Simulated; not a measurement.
# Relaxation around N on the O site in YOF

N on the O site in YOF, a crystal with space group R3̄m: charge state −1, in a supercell of 36 atoms. The atoms were relaxed with LDA.

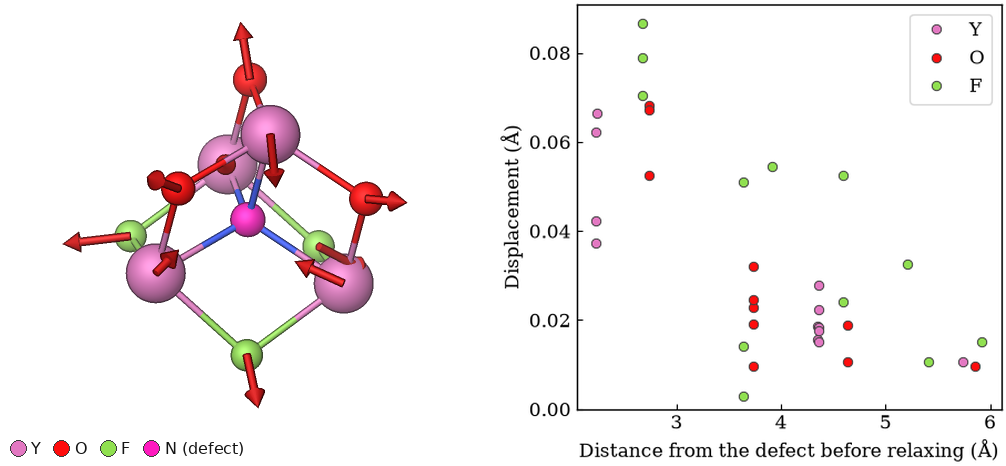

Left: the surroundings of the defect before relaxing, with arrows 17 times as long as the displacements. Right: how far each other atom moves.

The nearest neighbours of the N atom are four Y. Their distance from it shrinks from 2.23 to 2.18 Å on average. The largest displacement of another atom is 0.09 Å; beyond 3.3 Å, half the shortest distance between a defect and its periodic image, no atom moves by more than 0.06 Å.

Run time: 48 s on 2 threads of Arm Neoverse N1, shared host (relaxation of atoms, LDA, Y12NO11F12, 36 atoms, charge -1, k-mesh 1×1×1, cutoff 420 eV).
